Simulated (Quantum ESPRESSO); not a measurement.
# Bands of Mg₂Si along high-symmetry lines

Mg₂Si in the cubic space group Fm3̄m, a = 6.350 Å. The plot shows bands calculated in Quantum ESPRESSO with the PBE functional (a plane-wave cutoff of 1034 eV). Dots are the computed points. Zero is the top of the valence band.

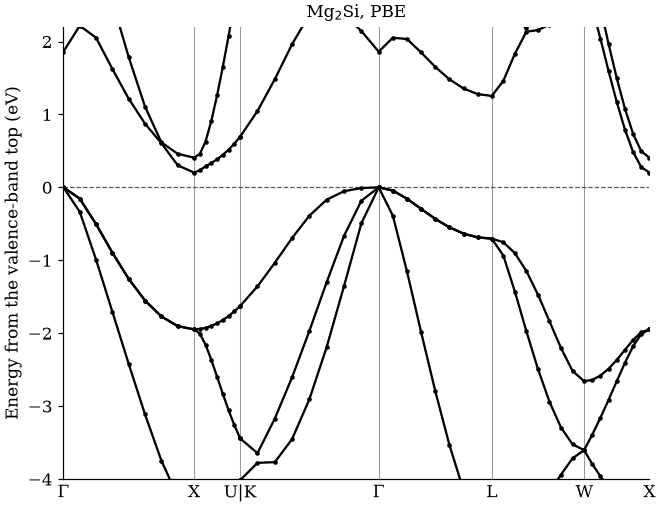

On the lines shown, the highest filled state is at Γ, the lowest empty one at X. The gap between them is 0.20 eV and indirect; the smallest vertical gap is 1.86 eV, at Γ. Gaps from PBE tend to fall short of measured ones, often by a third or more.

Wall times in the study that this comes from, which may hold more runs than are used here (Quantum ESPRESSO's pw.x, PBE, Mg2Si, 3 atoms, cutoff 76 Ry), all on 4 MPI ranks of Arm Neoverse V2, shared host:

| run | k-mesh | wall time |
| --- | --- | --- |
| SCF | 6×6×6 | 5.6 s |
| bands at fixed density | – | 5 s |

Each time is that of one step. Some steps read the files of earlier runs, which need not all be listed here.

[This study's Quantum ESPRESSO runs used version 7.5.]
